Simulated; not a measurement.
# The gap of 1H-WS₂ monolayer as spectra show it

1H-WS₂ monolayer; a = 3.183 Å in the plane. An r²SCAN calculation by the program (a plane-wave cutoff of 500 eV and 12 × 12 × 1 k-points). Each shell's density of states is weighted with its atomic cross section and broadened (Gaussian of 0.6 eV, Lorentzian of 0.05 eV growing by 0.03 eV per eV of depth). Atoms further below the surface count less. The inverse spectrum is the broadened density of empty states without matrix elements.

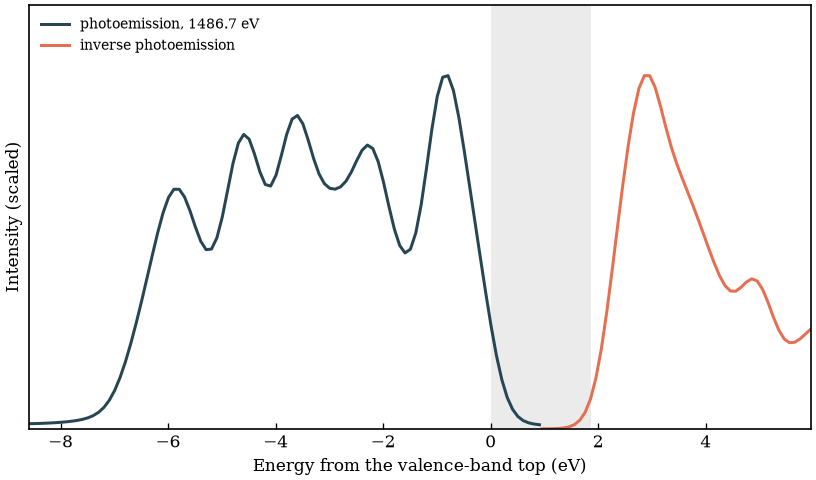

The levels leave a gap of 1.9 eV (shaded). Read at a tenth of each curve's maximum in the plot, the two spectra stand 1.6 eV apart: broadening carries the photoemission edge 0.3 eV into the gap. By the density of states the highest filled states are mainly W 5d (68 %) with S 3p (27 %); the lowest empty ones are mainly W 5d (62 %) with S 3p (31 %).

r²SCAN as a rule gives too small a gap. The run has no spin–orbit coupling, which matters for W.

The run (SCF, states at listed k-points, fields at the nuclei and DOS, r2SCAN, WS2, 3 atoms, k-mesh 12×12×1, cutoff 500 eV) took 26 s on 2 threads of Arm Neoverse V1, shared host.
